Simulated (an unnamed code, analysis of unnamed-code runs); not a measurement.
## MgS2O7 (P-1), V_O hop (2.4 Å): attempt frequency at charge 0

Aim: the prefactor of a hop in MgS2O7 (P-1) (V_O hop (2.4 Å), charge 0) from the modes of the moving atom at the start and at the top of a path found beforehand. Model: a cell of 40 host atoms with 1 O taken out.

Program: the unnamed code. Level of theory: plane-wave PAW DFT, r2SCAN; finite-difference force constants of the moving atom alone. Results are calculated unless marked as measured.

### 1. The structure

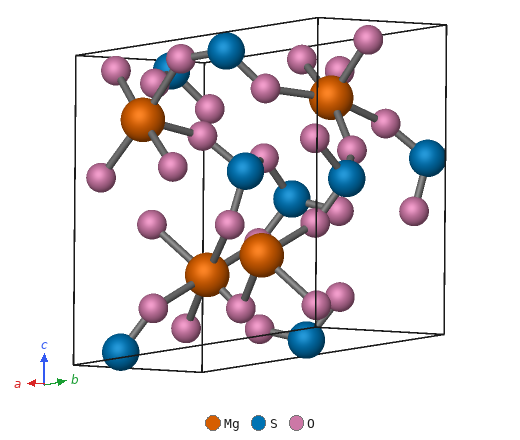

The starting structure, seen slightly off an axis (magnesium orange, sulfur blue, oxygen pink). Bonds to atoms that aren't drawn are left out.

The cell holds 39 atoms: 4 Mg, 8 S and 27 O. Its edges and angles: a = 7.348 Å, b = 9.577 Å, c = 8.238 Å, α = 89.4°, β = 95.5°, γ = 69.5°. It derives from MgS2O7 (space group P-1). Nearest the centre at fractional (0.298, 0.495, 0.234): S11 at 0.79 Å, O38 at 1.17 Å, O31 at 2.19 Å, O27 at 2.24 Å, S8 at 3.00 Å, O16 at 3.04 Å, Mg1 at 3.09 Å, O20 at 3.27 Å.

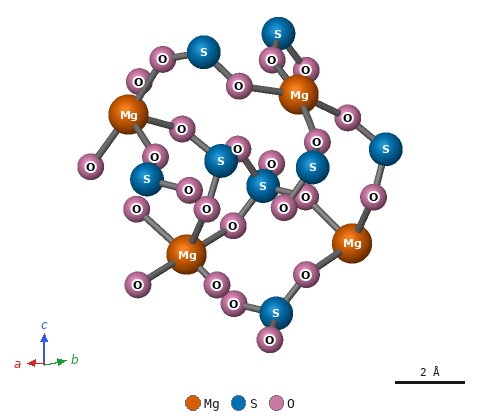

The atoms within 5 Å of the centre. Bonds to atoms that aren't drawn are left out.

The cell's shortest repeat is 7.3 Å.

### 2. Vibrations of the moving atom at the start point

Harmonic transition-state theory takes the prefactor from the modes at the minimum and at the top. Only the moving atom is displaced, by 0.02 Å, which takes six displaced runs and a reference; the host's atoms are held.

q0.start.modes/input.yaml reads:

```yaml
crystal:
  lattice:
    - [2.98231534, 6.71506141, 0.00484048]
    - [-6.84051911, 6.70243075, -0.00247498]
    - [-0.68096731, -0.56105045, 8.19086911]
  atoms:
    - { symbol: Mg, position: [0.24969458, 0.25356502, 0.00686788] }
    - { symbol: Mg, position: [0.75062353, 0.74525666, -0.00202951] }
    - { symbol: Mg, position: [0.25149667, 0.76152219, 0.51662408] }
    - { symbol: Mg, position: [0.75087716, 0.24910051, 0.49623571] }
    - { symbol: S, position: [0.07109559, 0.57113448, 0.76171637] }
    - { symbol: S, position: [0.57515726, 0.07163782, 0.77189834] }
    - { symbol: S, position: [0.4299467, 0.92347065, 0.23187998] }
    - { symbol: S, position: [0.92820785, 0.43054349, 0.23773598] }
    - { symbol: S, position: [0.19066153, 0.06791063, 0.69014314] }
    - { symbol: S, position: [0.68977004, 0.55876715, 0.68233965] }
    - { symbol: S, position: [0.32126868, 0.44650733, 0.31642752] }
    - { symbol: S, position: [0.81478918, 0.9305114, 0.31061042] }
    - { symbol: O, position: [0.14311334, 0.41578005, 0.81404144] }
    - { symbol: O, position: [0.64160568, 0.91472445, 0.81841886] }
    - { symbol: O, position: [0.35740977, 0.08069335, 0.18777553] }
    - { symbol: O, position: [0.8559861, 0.58691692, 0.18125203] }
    - { symbol: O, position: [0.00673113, 0.67379471, 0.88946781] }
    - { symbol: O, position: [0.51009167, 0.1705187, 0.90260664] }
    - { symbol: O, position: [0.49094148, 0.82680602, 0.09880304] }
    - { symbol: O, position: [0.99393464, 0.33033714, 0.10640908] }
    - { symbol: O, position: [0.19692477, 0.61006965, 0.65985606] }
    - { symbol: O, position: [0.70291431, 0.11040192, 0.67330206] }
    - { symbol: O, position: [0.3065114, 0.87844456, 0.33100759] }
    - { symbol: O, position: [0.78759111, 0.39374273, 0.32570097] }
    - { symbol: O, position: [0.38084057, 0.1008253, 0.64076708] }
    - { symbol: O, position: [0.87752978, 0.59671721, 0.63239088] }
    - { symbol: O, position: [0.10558055, 0.40787299, 0.36832467] }
    - { symbol: O, position: [0.62531316, 0.8942195, 0.36067339] }
    - { symbol: O, position: [0.04678026, 0.15062301, 0.55991015] }
    - { symbol: O, position: [0.5420138, 0.64413298, 0.554155] }
    - { symbol: O, position: [0.45757664, 0.33985717, 0.44010693] }
    - { symbol: O, position: [0.96481644, 0.8351698, 0.43098073] }
    - { symbol: O, position: [0.24057119, 0.90746379, 0.6861431] }
    - { symbol: O, position: [0.74178849, 0.39954875, 0.67508661] }
    - { symbol: O, position: [0.76977538, 0.08798278, 0.32880377] }
    - { symbol: O, position: [0.15773785, 0.11904075, 0.85266046] }
    - { symbol: O, position: [0.65741597, 0.61070271, 0.84494258] }
    - { symbol: O, position: [0.34027284, 0.39339026, 0.14980949] }
    - { symbol: O, position: [0.83829235, 0.88838508, 0.14380535] }
  symmetry: { detect: false }
basis:
  ecutwfc: 500
  xc_grid: 2
hamiltonian:
  xc: r2scan
kpoints:
  mp_grid: { grid: [1, 1, 1] }
scf:
  occupations: { method: fixed }
  max_iter: 80
phonons:
  supercell: [1, 1, 1]
  displaced_sites: [37]
  amplitude: 0.02
```

Started as:

```bash
$ dft run input.yaml --threads 4 --pin off --max-ram 7536MiB --backend cpu --events-out ev --progress --plain --runs-dir out
```

Numbers of over 12 decimals in the logs are rounded to 6 here.

The log of the run:

```text
[... repeated set-up lines and file paths are left out, and long positions are rounded to six places ...]
Warning: basis.xc_grid 2: finite-displacement phonons take 5 at the least, and a number is run as typed, so the frequencies can be off [figures from the program's tests cut]
Engine: dft, aarch64-unknown-linux-gnu
Pseudopotentials: kind: paw
Pseudopotential: Mg, paw, valence charge 10, recommended cutoff 500 eV (meta_gga), Mg.paw
Pseudopotential: S, paw, valence charge 6, recommended cutoff 500 eV (meta_gga), S.paw
Pseudopotential: O, paw, valence charge 6, recommended cutoff 500 eV (meta_gga), O.paw
Functional definition: r2SCAN
  parameter k0 = 0.174
  parameter k1 = 0.065
  parameter a1 = 4.9479
  exchange = r2scan_x(k0 = k0, k1 = k1, a1 = a1)
  correlation = r2scan_c
Crystal: 39 atoms, lattice volume = 540.017 Å³
Basis set: ecut = 500 eV, 13683 PW (Γ), exchange–correlation on 108×144×128 points (8 copies of the dense FFT grid, shifted against one another)
Bands: 164, of which v1, the nominal top of the filled ones, is band 125 counted from 1 (124 counted from 0)
Symmetry: 1 space group operations
k-points: 1
Non-local potential: Mg, projectors of the file, l = 0: 3, l = 1: 2, l = 2: 1
Non-local potential: S, projectors of the file, l = 0: 2, l = 1: 2, l = 2: 2
Non-local potential: O, projectors of the file, l = 0: 2, l = 1: 2, l = 2: 1
PAW form: soft (Blöchl's): semilocal exchange-correlation on the pseudo side does not see the compensation charge
PAW frozen core: Mg, regenerated for the run's functional (the file was generated under x = pbe(κ = 0.804, μ = 0.219515), c = pbe(β = 0.066725))
PAW frozen core: S, regenerated for the run's functional (the file was generated under x = pbe(κ = 0.804, μ = 0.219515), c = pbe(β = 0.066725))
PAW frozen core: O, regenerated for the run's functional (the file was generated under x = pbe(κ = 0.804, μ = 0.219515), c = pbe(β = 0.066725))
PAW one-centre angular grid: Mg, 302 points (default); XC on 224 Gauss nodes
PAW one-centre angular grid: S, 302 points (default); XC on 160 Gauss nodes
PAW one-centre angular grid: O, 302 points (default); XC on 160 Gauss nodes
Initial density: superposition of atomic densities (neutral atoms: chi_scale 0, normalization atom), corrected by the library's trained network
Initial wavefunctions: pseudopotential atomic-orbital guess
Functional: x = r2scan, c = r2scan; τ floored in thin density (d = 2e-4 eV/Å³)
SCF iter   1: F=—  HF=-30301.773356 eV  |F-HF|=—  |Δ(HF+E_count)|=         —  Δρ=9.40e-3  dr2=5.14e-1  dr2_τ=4.22e0  ethr=1.77e-3  ⟨swp⟩=5.0  Hψ=636  notcnv=0  defer=37
preconditioner: auto → Resta (q_TF=auto, 2.400 Å⁻¹)  ε∞=2.7  [insulator: Δε(μ)=5.442 eV  Ē_g=18.051 eV  n_scr=124 (ndim 8)  ℏωp=23.6 eV  f_vac=0.227  ε∞_Penn≈2.7]
SCF iter   2: F=—  HF=-30302.370204 eV  |F-HF|=—  |Δ(HF+E_count)|=   5.97e-1  Δρ=4.80e-3  dr2=5.41e-2  dr2_τ=1.48e-2  ethr=2.06e-4  ⟨swp⟩=3.0  Hψ=299  notcnv=0  defer=37
SCF iter   3: F=—  HF=-30302.362772 eV  |F-HF|=—  |Δ(HF+E_count)|=   7.43e-3  Δρ=1.55e-3  dr2=8.04e-3  dr2_τ=1.00e-3  ethr=2.16e-5  ⟨swp⟩=2.0  Hψ=240  notcnv=0  defer=37
SCF iter   4: F=—  HF=-30302.362005 eV  |F-HF|=—  |Δ(HF+E_count)|=   7.67e-4  Δρ=4.63e-4  dr2=9.46e-4  dr2_τ=1.13e-4  ethr=3.22e-6  ⟨swp⟩=2.0  Hψ=233  notcnv=0  defer=37
SCF iter   5: F=—  HF=-30302.362054 eV  |F-HF|=—  |Δ(HF+E_count)|=   4.90e-5  Δρ=2.22e-4  dr2=2.43e-4  dr2_τ=3.57e-5  ethr=3.78e-7  ⟨swp⟩=2.0  Hψ=234  notcnv=0  defer=37
SCF iter   6: F=—  HF=-30302.362043 eV  |F-HF|=—  |Δ(HF+E_count)|=   1.13e-5  Δρ=6.02e-5  dr2=2.44e-5  dr2_τ=2.03e-6  ethr=9.73e-8  ⟨swp⟩=2.0  Hψ=231  notcnv=0  defer=35
SCF iter   7: F=—  HF=-30302.362057 eV  |F-HF|=—  |Δ(HF+E_count)|=   1.46e-5  Δρ=3.39e-5  dr2=5.59e-6  dr2_τ=6.71e-7  ethr=9.76e-9  ⟨swp⟩=2.0  Hψ=238  notcnv=0  defer=35
SCF iter   8: F=—  HF=-30302.362009 eV  |F-HF|=—  |Δ(HF+E_count)|=   4.82e-5  Δρ=9.26e-6  dr2=4.99e-7  dr2_τ=4.93e-8  ethr=2.24e-9  ⟨swp⟩=2.0  Hψ=266  notcnv=0  defer=35
SCF iter   9: F=—  HF=-30302.362009 eV  |F-HF|=—  |Δ(HF+E_count)|=   3.44e-7  Δρ=2.99e-6  dr2=4.97e-8  dr2_τ=4.26e-9  ethr=1.99e-10  ⟨swp⟩=2.0  Hψ=235  notcnv=0  defer=35
SCF iter  10: F=—  HF=-30302.362009 eV  |F-HF|=—  |Δ(HF+E_count)|=   6.18e-8  Δρ=1.88e-6  dr2=1.66e-8  dr2_τ=2.11e-9  ethr=1.99e-11  ⟨swp⟩=2.0  Hψ=235  notcnv=0  defer=35
[...]
SCF 1 converged in 12 iterations: F = -30302.362009 eV  dr2 = 2.21e-10
  greatest PAW one-centre occupation: 1.000 electrons in one spin orbital (limit 2), on the Mg atom at site 1 (counted from 0), in its partial waves of l = 0
Initial density: handed on by an earlier stage of this run
Initial wavefunctions: those handed on with the density
[...]
SCF 2 converged in 2 iterations: F = -30302.362009 eV  dr2 = 9.77e-11
[...]
SCF 3 converged in 10 iterations: F = -30302.359678 eV  dr2 = 1.43e-11
[...]
SCF 4 converged in 7 iterations: F = -30302.359672 eV  dr2 = 2.80e-11
[...]
SCF 5 converged in 9 iterations: F = -30302.360365 eV  dr2 = 5.03e-11
[...]
SCF 6 converged in 7 iterations: F = -30302.360347 eV  dr2 = 7.46e-11
[...]
SCF iter  10: F=-30302.352205 eV  HF=-30302.352205 eV  |F-HF|=4.37e-11  |Δ(HF+E_count)|=  5.02e-10  Δρ=6.82e-8  dr2=3.34e-11  dr2_τ=3.16e-12  ethr=1.00e-12  ⟨swp⟩=4.0  Hψ=527  notcnv=0
SCF 7 converged in 10 iterations: F = -30302.352205 eV  dr2 = 3.34e-11
iter 1 solved again at ethr=1.57e-8 eV; its pass at ethr=3.10e-3 eV (dr2=3.93e-5 eV) is discarded
SCF iter   1: F=—  HF=-30302.353142 eV  |F-HF|=—  |Δ(HF+E_count)|=         —  Δρ=1.39e-4  dr2=2.22e-5  dr2_τ=1.66e-4  ethr=1.57e-8  ⟨swp⟩=3.0  Hψ=567  notcnv=0  defer=35
SCF iter   2: F=—  HF=-30302.353156 eV  |F-HF|=—  |Δ(HF+E_count)|=   1.45e-5  Δρ=6.76e-5  dr2=4.52e-6  dr2_τ=1.23e-6  ethr=8.87e-9  ⟨swp⟩=2.0  Hψ=231  notcnv=0  defer=35
SCF iter   3: F=—  HF=-30302.353100 eV  |F-HF|=—  |Δ(HF+E_count)|=   5.62e-5  Δρ=2.99e-5  dr2=8.48e-7  dr2_τ=1.68e-7  ethr=1.81e-9  ⟨swp⟩=2.0  Hψ=231  notcnv=0  defer=35
SCF iter   4: F=—  HF=-30302.353101 eV  |F-HF|=—  |Δ(HF+E_count)|=   3.70e-7  Δρ=3.16e-6  dr2=3.43e-8  dr2_τ=6.84e-9  ethr=3.39e-10  ⟨swp⟩=2.0  Hψ=231  notcnv=0  defer=35
SCF iter   5: F=—  HF=-30302.353101 eV  |F-HF|=—  |Δ(HF+E_count)|=   2.43e-9  Δρ=1.33e-6  dr2=7.58e-9  dr2_τ=9.81e-10  ethr=1.37e-11  ⟨swp⟩=3.0  Hψ=248  notcnv=0  defer=35
SCF iter   6: F=—  HF=-30302.353101 eV  |F-HF|=—  |Δ(HF+E_count)|=  8.44e-10  Δρ=4.46e-7  dr2=1.32e-9  dr2_τ=4.42e-11  ethr=3.03e-12  ⟨swp⟩=2.0  Hψ=231  notcnv=0  defer=35
SCF iter   7: F=—  HF=-30302.353101 eV  |F-HF|=—  |Δ(HF+E_count)|=  2.95e-10  Δρ=1.62e-7  dr2=1.62e-10  dr2_τ=1.09e-11  ethr=1.00e-12  ⟨swp⟩=2.0  Hψ=231  notcnv=0  defer=35
SCF iter   8: F=-30302.353101 eV  HF=-30302.353101 eV  |F-HF|=0.00e0  |Δ(HF+E_count)|=  2.55e-11  Δρ=6.71e-8  dr2=2.33e-11  dr2_τ=2.54e-12  ethr=1.00e-12  ⟨swp⟩=4.0  Hψ=519  notcnv=0
SCF 8 converged in 8 iterations: F = -30302.353101 eV  dr2 = 2.33e-11
SCF converged after 2 iterations
Free energy (F): -30302.362009 eV
Harris-Foulkes:  -30302.362009 eV  (|F-HF|=2.62e-10)
Internal energy: -30302.362009 eV  (E = F + TS)
E sigma→0 (E₀):  -30302.362009 eV
Fermi energy:    1.786165 eV
--- Per-component energies (eV) ---
  E_band       = -3017.934874
  E_kinetic    = 6048.206825
  E_local      = -24412.058581  (includes V_loc(G=0)·N_el)
  E_nonlocal   = 1875.164856
  E_hartree    = 9132.507492
  E_xc         = -2828.771482
  E_vxc        = -3800.011750  (∫ρ·V_xc dr)
  E_paw        = -10401.601694  (= ΣΔE_a)
  E_vpaw       = -1241.496004  (= ΣTr[D̂ρ^β])
  E_aug_tail   = 0.027956  (compensation charges beyond the density's cutoff)
  E_vtau       = 247.216984  (kinetic-family band-sum trace: ∫τ·v_τ [+ j·A + Jᵃ·Aᵃ] dr)
  E_ewald      = -9713.992011
  E_core_change = -1.845371  (= ΣΔE_core)
  E_smearing   = -0.000000  (= −TS)
  E_closure    = 0.000000  (closes the sum)
  Σ components = -30302.362009   (vs F -30302.362009, Δ=0.00e0)
--- Forces (eV/Å), atoms counted from 1 ---
  atom   1  Mg    -0.00083115    -0.00005799     0.00108064
  atom   2  Mg     0.00233921     0.00039497    -0.00049991
  atom   3  Mg    -0.00293664     0.00059480    -0.00079033
  [... 4 atoms left out ...]
  atom   8  S     -0.00608716     0.00442966    -0.00404313
  [... 2 atoms left out ...]
  atom  11  S     -0.00212233     0.00212460     0.00382460
  [... 4 atoms left out ...]
  atom  16  O      0.00013973    -0.00189592    -0.00007471
  [... 3 atoms left out ...]
  atom  20  O      0.00069937     0.00023356    -0.00048006
  [... 3 atoms left out ...]
  atom  24  O      0.00126268    -0.00257493     0.00230019
  [... 2 atoms left out ...]
  atom  27  O      0.00333804    -0.00002070     0.00172900
  [... 3 atoms left out ...]
  atom  31  O      0.00088663     0.00044721     0.00214107
  [... 6 atoms left out ...]
  atom  38  O      0.00065090    -0.00110310    -0.00488873
  [... 1 atom left out ...]
  max |Σ_I F_I| component: 2.98e-3 eV/Å
--- Band table (eV) ---
  k-point 0: bands = ["-74.3297", "-73.7085", "-73.7074", "-73.6629", [... 156 left out ...] "13.1340", "13.3132", "13.4751", "13.5489"]
--- Phonons: 6 displaced members + reference (amplitude 0.02 Å, Σ member SCF iterations 51) ---
  symmetry images taken by strict's conditions (phonons.symmetry_images: auto; settled by no image being taken that strict refuses)
  force constants formed among 1 of 39 sites (O 37); the other 38 at rest. The modes move the named sites alone.
  the frequencies, the zero-point energy and the sums are of the block with the acoustic sum rule laid on its rows. Row sums over every site: 3.2e-3 eV/Å² at the most
  transpose residual: 2.8e-2 eV/Å²
  largest component of a force at the reference: 4.9e-3 eV/Å on a named site, 6.1e-3 eV/Å on a site at rest
  frequencies among the named sites at Γ of the cell (cm⁻¹): 306.39 354.16 956.78
  unstable modes among the named sites: 0
  frequencies as built, with no sum rule (cm⁻¹): 306.47 354.17 956.77
  zero-point energy: 0.100261 eV/cell   skipped modes (ω ≤ 0): 0
  not written: the harmonic force-constant file, the file of eigenvectors (these modes' are written with the force constants), the density of states and the dispersion, which are of every site
```

Wall time 31 s (4 threads of Arm Neoverse V2, shared host); peak memory 0.83 GiB.

Reading the cycles: dr2 is the Hartree energy of the density residual (eV), the measure of convergence; HF is the Harris–Foulkes estimate of the energy, which meets the free energy F at convergence.

This step gave:

| Quantity | Value |
| --- | --- |
| free energy | -30302.3620 eV |
| frequencies of moving atom | 306.4, 354.2, 956.8 cm⁻¹ (negative: imaginary) |

The three modes are 306, 354 and 957 cm⁻¹: all real, a minimum for this atom with the others held.

(Part 1 of 2 ends here.)

[Logs are printed without paths, hosts, clocks, repeated set-up lines and the standing remarks that a program may print on its own settings, such as how far it seeks lower states.]

[Hosts, paths, dates, database ids (printed as entryN), source tags and the programs' standing remarks are cut or masked in the printed files.]
